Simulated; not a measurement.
# AlBCl (quartet): correlated methods under varied settings at a displaced geometry (v2)

Aim: run AlBCl (quartet) at one geometry under a spread of methods and options, and see what each costs and gives.

The runs use an electronic-structure code, Gaussian basis; the settings change from run to run.

28 further runs of the same task are left out: 7 for a known fault of the program, 6 that didn't finish, 15 set aside as unsound or not needed.

### 1 The system

The geometry is a PBE0/def2-TZVP stationary point (not a proven minimum) with its atoms shifted at random (size 0.100 Å).

3 atoms, charge 0, spin multiplicity 4.

Atoms are counted from 1 here; the program's logs count them from 0.

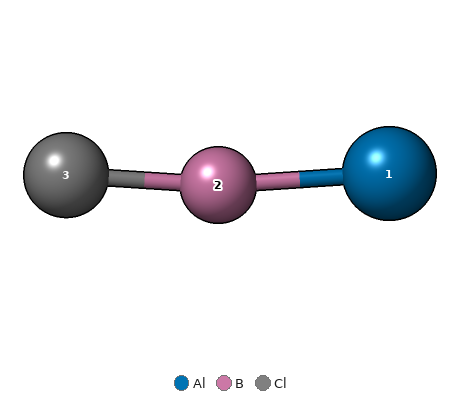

The structure; aluminium blue, boron pink, chlorine grey; atoms are numbered from 1 in the order of the file.

### 2 CCSD(T) on UHF/cc-pVDZ

in.yaml reads:

```yaml
crystal:
  periodic: [false, false, false]
  atoms:
    - {symbol: Al, position_ang: [0.084376, 0.005225, 1.848398]}
    - {symbol: B, position_ang: [-0.080498, 0.013599, -0.070009]}
    - {symbol: Cl, position_ang: [-0.003878, -0.018825, -1.778389]}
basis:
  gaussian: {orbitals: cc-pVDZ}
magnetization: {spin_polarized: true, initial_magnetization: 3}
correlation: {method: ccsd_t, electrons: valence, diis_vectors: 4}
scf: {lower_state_search: off}
```

Launch:

```bash
$ dft run in.yaml --threads 1 --pin off --events-out ev --progress --plain --max-ram 2393MiB
```

Output:

```text
Functional definition: HF
  name "HF"
  cite "Fock, Z. Phys. 61, 126 (1930) doi:10.1007/BF01340294"
  parent pbe
  exchange = exact_x
  correlation = 0
these checks for a lower state are left out or cut short: stability, starts, cluster_reference, orbital_swaps, neighbouring_geometries, increment
509 factors; integrals over basis functions are off by at most 9.4e-4 eV
mean field evaluation 1: about -19754.9336 eV, gradient 8.9e0 eV
mean field evaluation 2: about -19755.0039 eV, gradient 8.9e0 eV
mean field evaluation 4: about -19756.4312 eV, gradient 2.0e0 eV
mean field evaluation 8: about -19756.5422 eV, gradient 3.2e-1 eV
mean field evaluation 16: about -19756.5506 eV, gradient 6.4e-6 eV
mean field -19756.55058432 eV, -726.0398425027 hartree, gradient 6.4e-6 eV, S^2 3.757687; 0 other end points of the search recorded, 0 dependent functions left out
11 core orbitals not correlated: weight in the atoms' cores, before any rotation towards them, 1.000 or more for the frozen orbitals, at most 0.000 for the correlated occupied ones
reference -19756.55058432 eV, -726.0398425027 hartree; 8, 5 occupied and 31, 34 virtual orbitals, 509 factors
second order -6.33187372 eV of doubles, -0.00000000 eV of singles
cycle   1  -6.80366443 eV  change   -4.7e-1 eV  update   8.0e-2
cycle   2  -7.02407567 eV  change   -2.2e-1 eV  update   3.1e-2
cycle   3  -7.07441354 eV  change   -5.0e-2 eV  update   1.7e-2
cycle   4  -7.07426077 eV  change    1.5e-4 eV  update   7.7e-3
cycle   5  -7.07525358 eV  change   -9.9e-4 eV  update   3.5e-3
cycle   6  -7.07520859 eV  change    4.5e-5 eV  update   1.7e-3
cycle   7  -7.07616231 eV  change   -9.5e-4 eV  update   8.0e-4
cycle   8  -7.07648999 eV  change   -3.3e-4 eV  update   3.1e-4
cycle   9  -7.07673675 eV  change   -2.5e-4 eV  update   1.5e-4
cycle  10  -7.07675504 eV  change   -1.8e-5 eV  update   5.4e-5
cycle  11  -7.07676464 eV  change   -9.6e-6 eV  update   2.4e-5
cycle  12  -7.07676478 eV  change   -1.4e-7 eV  update   1.3e-5
perturbative correction -0.27002619 eV, -0.0099232794 hartree
Total energy: -19763.89737529 eV, -726.3098320912 hartree
Checks for a lower state left out: stability, starts, cluster_reference, orbital_swaps, neighbouring_geometries, increment
```

It took 4.3 s on 1 thread of AMD EPYC, shared host.

From the report: ⟨S²⟩ of the determinant 3.758 (pure quartet: 3.75); correlation -7.3468 eV; T1 0.023; largest double amplitude 0.09.

### 3 BCCD(T)/cc-pVDZ

in.yaml reads:

```yaml
crystal:
  periodic: [false, false, false]
  atoms:
    - {symbol: Al, position_ang: [0.084376, 0.005225, 1.848398]}
    - {symbol: B, position_ang: [-0.080498, 0.013599, -0.070009]}
    - {symbol: Cl, position_ang: [-0.003878, -0.018825, -1.778389]}
basis:
  gaussian: {orbitals: cc-pVDZ}
magnetization: {spin_polarized: false, initial_magnetization: 3}
hamiltonian: {xc: {name: PBE}}
correlation: {method: bccd_t, electrons: outside_noble_gas}
```

Same command.

Output:

```text
Functional definition: PBE
  name "PBE"
  cite "Perdew, Burke & Ernzerhof, Phys. Rev. Lett. 77, 3865 (1996) doi:10.1103/PhysRevLett.77.3865"
  parent pbe
  parameter kappa = 0.804
  parameter beta = 0.06672455060314922
  exchange = pbe_x(kappa = kappa, mu = beta*pi^2/3)
  correlation = pbe_c(beta = beta)
509 factors; integrals over basis functions are off by at most 9.4e-4 eV
mean field evaluation 1: about -19778.6210 eV, gradient 3.0e1 eV
mean field evaluation 2: about -19778.6199 eV, gradient 3.0e1 eV
mean field evaluation 4: about -19782.8550 eV, gradient 7.6e0 eV
mean field evaluation 8: about -19783.3781 eV, gradient 2.6e-1 eV
mean field evaluation 16: about -19783.3785 eV, gradient 1.3e-4 eV
mean field evaluation 32: about -19768.3366 eV, gradient 3.2e1 eV
mean field -19783.37853163 eV, -727.0257513818 hartree, gradient 6.0e-6 eV, S^2 3.750000; 0 other end points of the search recorded, 0 dependent functions left out
mean field evaluation 64: about -19756.3535 eV, gradient 1.4e0 eV
11 core orbitals not correlated: weight in the atoms' cores, before any rotation towards them, 1.000 or more for the frozen orbitals, at most 0.000 for the correlated occupied ones
reference -19755.88745603 eV, -726.0154729875 hartree; 8, 5 occupied and 31, 34 virtual orbitals, 509 factors
second order -6.83317110 eV of doubles, -0.33962054 eV of singles
cycle   1  -7.33851361 eV  change   -1.8e-1 eV  update   8.0e-2
cycle   2  -7.49873034 eV  change   -1.6e-1 eV  update   3.0e-2
cycle   3  -7.55608016 eV  change   -5.7e-2 eV  update   1.0e-2
cycle   4  -7.55886063 eV  change   -2.8e-3 eV  update   3.0e-3
cycle   5  -7.55862866 eV  change    2.3e-4 eV  update   1.2e-3
cycle   6  -7.55838550 eV  change    2.4e-4 eV  update   4.4e-4
cycle   7  -7.55840255 eV  change   -1.7e-5 eV  update   1.5e-4
cycle   8  -7.55844879 eV  change   -4.6e-5 eV  update   6.8e-5
cycle   9  -7.55844207 eV  change    6.7e-6 eV  update   3.0e-5
cycle  10  -7.55843136 eV  change    1.1e-5 eV  update   1.7e-5
cycle  11  -7.55843290 eV  change   -1.5e-6 eV  update   8.3e-6
perturbative correction -0.28901654 eV, -0.0106211619 hartree
Total energy: -19763.73490546 eV, -726.3038614351 hartree
```

Wall time 12 s (1 thread of AMD EPYC, shared host).

From the report: correlation -7.8474 eV; largest double amplitude 0.08.

### 4 NEVPT2(9,6)/cc-pVDZ

Changes to in.yaml since step 3:

```diff
@@ -9,3 +9,2 @@
 magnetization: {spin_polarized: false, initial_magnetization: 3}
-hamiltonian: {xc: {name: PBE}}
-correlation: {method: bccd_t, electrons: outside_noble_gas}
+correlation: {method: sc_nevpt2, electrons: outside_noble_gas, active_space: {window: {electrons: 9, orbitals: 6}, states: [{multiplicity: 4, weights: [1, 1]}], root: 0}}
```

Same command.

Output:

```text
Functional definition: HF
  name "HF"
  cite "Fock, Z. Phys. 61, 126 (1930) doi:10.1007/BF01340294"
  parent pbe
  exchange = exact_x
  correlation = 0
921 factors; integrals over basis functions are off by at most 2.1e-7 eV
mean field evaluation 1: about -19755.3487 eV, gradient 9.3e0 eV
mean field evaluation 2: about -19755.3925 eV, gradient 9.3e0 eV
mean field evaluation 4: about -19756.4384 eV, gradient 1.6e0 eV
mean field evaluation 8: about -19756.4868 eV, gradient 3.7e-1 eV
mean field evaluation 16: about -19756.4944 eV, gradient 3.1e-6 eV
mean field evaluation 32: about -19756.4673 eV, gradient 4.6e-1 eV
mean field -19756.49444586 eV, -726.0377794526 hartree, gradient 3.1e-6 eV, S^2 3.750000; 4 other end points of the search recorded, 0 dependent functions left out
reference -19756.49444586 eV, -726.0377794526 hartree; 19, 16 occupied and 31, 34 virtual orbitals, 921 factors
state -19756.14228310 eV, -726.0248377096 hartree
state -19751.21051811 eV, -725.8435986894 hartree
state -19756.14228310 eV, -726.0248377096 hartree; corrected -19762.46956423 eV, -726.2573610024 hartree
state -19751.21051811 eV, -725.8435986894 hartree; corrected -19757.76379527 eV, -726.0844271830 hartree
Total energy: -19762.46956423 eV, -726.2573610024 hartree
```

It took 19 s on 1 thread of AMD EPYC, shared host.

From the report: 12 determinants; active occupations (of the averaged states) 2.00, 2.00, 1.50, 1.50, 1.00, 1.00.

### 5 CCSDT(Q)/B on ROHF/STO-3G

in.yaml reads:

```yaml
crystal:
  periodic: [false, false, false]
  atoms:
    - {symbol: Al, position_ang: [0.084376, 0.005225, 1.848398]}
    - {symbol: B, position_ang: [-0.080498, 0.013599, -0.070009]}
    - {symbol: Cl, position_ang: [-0.003878, -0.018825, -1.778389]}
basis:
  gaussian: {orbitals: STO-3G}
magnetization: {spin_polarized: false, initial_magnetization: 3}
correlation: {method: ccsdt_q_b, electrons: outside_noble_gas}
output: {forces: true}
```

Launched as before.

Output:

```text
Functional definition: HF
  name "HF"
  cite "Fock, Z. Phys. 61, 126 (1930) doi:10.1007/BF01340294"
  parent pbe
  exchange = exact_x
  correlation = 0
388 factors; integrals over basis functions are off by at most 3.6e-8 eV
mean field evaluation 1: about -19531.1305 eV, gradient 1.2e1 eV
mean field evaluation 2: about -19531.1678 eV, gradient 1.2e1 eV
mean field evaluation 4: about -19532.4516 eV, gradient 3.1e0 eV
mean field evaluation 8: about -19532.5333 eV, gradient 1.1e-3 eV
mean field evaluation 16: about -19532.4248 eV, gradient 3.1e0 eV
mean field evaluation 32: about -19529.8161 eV, gradient 3.1e-2 eV
mean field evaluation 64: about -19529.8153 eV, gradient 1.9e-2 eV
mean field -19532.53292885 eV, -717.8073455089 hartree, gradient 2.3e-6 eV, S^2 3.750000; 4 other end points of the search recorded, 0 dependent functions left out
determinant -19532.53292885 eV, -717.8073455089 hartree, with singles and doubles -19534.90394234 eV, -717.8944786475 hartree
determinant -19529.81529976 eV, -717.7074744819 hartree, with singles and doubles -19531.16044326 eV, -717.7569075938 hartree
determinant -19529.75041457 eV, -717.7050899953 hartree, with singles and doubles -19531.10808844 eV, -717.7549835895 hartree
11 core orbitals not correlated: weight in the atoms' cores, before any rotation towards them, 1.000 or more for the frozen orbitals, at most 0.000 for the correlated occupied ones
reference -19532.53292885 eV, -717.8073455089 hartree; 8, 5 occupied and 4, 7 virtual orbitals, 388 factors
second order -1.64499903 eV of doubles, -0.16577095 eV of singles
cycle   1  -2.12052692 eV  change   -3.1e-1 eV  update   8.8e-2
cycle   2  -2.37082908 eV  change   -2.5e-1 eV  update   3.8e-2
cycle   3  -2.45319387 eV  change   -8.2e-2 eV  update   1.9e-2
cycle   4  -2.45791045 eV  change   -4.7e-3 eV  update   6.7e-3
cycle   5  -2.45952656 eV  change   -1.6e-3 eV  update   3.6e-3
cycle   6  -2.46093588 eV  change   -1.4e-3 eV  update   1.6e-3
cycle   7  -2.46015744 eV  change    7.8e-4 eV  update   8.3e-4
cycle   8  -2.45972029 eV  change    4.4e-4 eV  update   3.6e-4
cycle   9  -2.45994656 eV  change   -2.3e-4 eV  update   1.3e-4
cycle  10  -2.45995646 eV  change   -9.9e-6 eV  update   5.0e-5
cycle  11  -2.45993656 eV  change    2.0e-5 eV  update   2.4e-5
cycle  12  -2.45994075 eV  change   -4.2e-6 eV  update   1.1e-5
cycle  13  -2.45993550 eV  change    5.2e-6 eV  update   5.5e-6
cycle  14  -2.45993828 eV  change   -2.8e-6 eV  update   2.3e-6
cycle  15  -2.45993965 eV  change   -1.4e-6 eV  update   1.3e-6
cycle  16  -2.45993971 eV  change   -5.6e-8 eV  update   5.6e-7
perturbative correction -0.00481861 eV, -0.0001770806 hartree
the calculation of the forces begins
Total energy: -19534.99768717 eV, -717.8979237064 hartree
Atom 0 at     0.084376     0.005225     1.848398 Å, force    -0.208650     0.013345    -2.177434 eV/Å
Atom 1 at    -0.080498     0.013599    -0.070009 Å, force     0.106383     0.035844     4.996347 eV/Å
Atom 2 at    -0.003878    -0.018825    -1.778389 Å, force     0.102267    -0.049189    -2.818913 eV/Å
Dipole moment:     0.053476     0.003531     1.191438 e Å
```

Wall time 31 s (1 thread of AMD EPYC, shared host); peak memory 0.27 GiB.

From the report: correlation -2.4648 eV; T1 0.029; largest double amplitude 0.12.

### 6 The runs in one table

Where basis and cores are those of an earlier UCCSDT(Q)/cc-pVDZ run (-19763.9593 eV), and the state is the same kind, the miss against it is given.

| level | correlated | functions | energy (eV) | from UCCSDT(Q) (meV) | time |
| --- | --- | --- | --- | --- | --- |
| CCSD(T) on UHF/cc-pVDZ | valence | 50 | -19763.8974 | 61.9 | 4.3 s |
| BCCD(T)/cc-pVDZ (on PBE orbitals) | outside noble gas | 50 | -19763.7349 | 224.4 | 12 s |
| NEVPT2(9,6)/cc-pVDZ (lowest root of an average) | outside noble gas | 50 | -19762.4696 |  | 19 s |
| CCSDT(Q)/B on ROHF/STO-3G | outside noble gas | 23 | -19534.9977 |  | 31 s |

### 7 Results

```
quantity                            value
    runs                                4
quickest    CCSD(T) on UHF/cc-pVDZ, 4.3 s
 slowest  CCSDT(Q)/B on ROHF/STO-3G, 31 s
```

Total energies in different bases, with other cores or another treatment of relativity can't be set against each other. CCSDT(Q)/B on ROHF/STO-3G took 7 times as long as CCSD(T) on UHF/cc-pVDZ; the jobs differ in more than the method. Among the correlated runs with a miss given, it spans +62 to +224 meV. Cores frozen from Kohn-Sham orbitals shift the total energy.
